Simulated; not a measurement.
# Band structure of Ga₂AsP

Ga₂AsP, trigonal, space group R3m (No. 160), a = 3.922 Å and c = 19.226 Å. These bands were taken from an r²SCAN calculation by the program (a plane-wave cutoff of 500 eV and 9 × 9 × 9 k-points). Dots are the computed points. Zero is the top of the valence band.

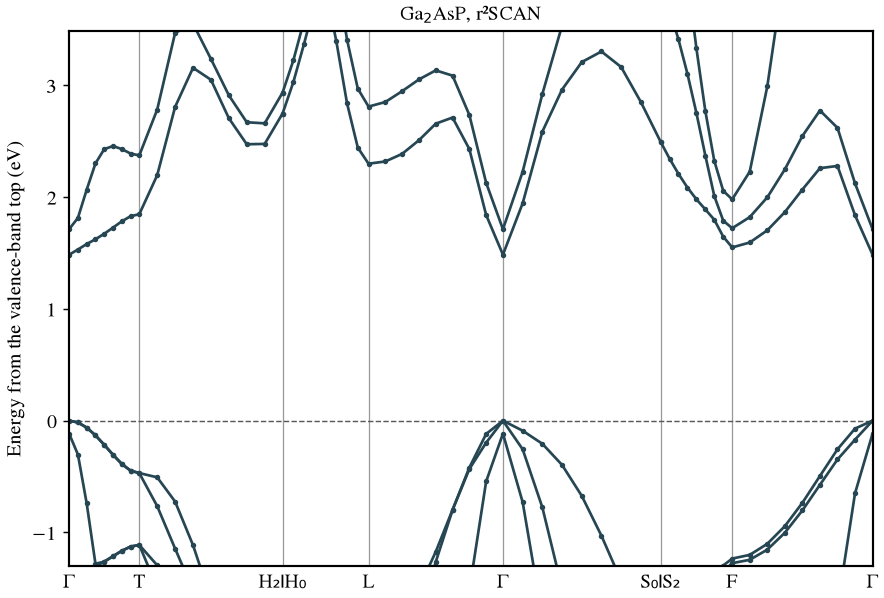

Both band edges lie at Γ on this path. The gap is 1.48 eV and direct on this path, to within 0.01 eV. Spin–orbit coupling isn't included. The structure is taken as given: this run doesn't tell whether it is the form that the compound takes at room conditions.

Run times and hardware (r2SCAN, Ga2AsP, 4 atoms, k-mesh 9×9×9, cutoff 500 eV), all on 2 threads of Intel Xeon Platinum 8488C (Sapphire Rapids), shared host:

| run | dense mesh | wall time |
| --- | --- | --- |
| SCF | – | 15 s |
| SCF, dense-mesh levels and bands, from a saved state | 18×18×18 | 66 s |
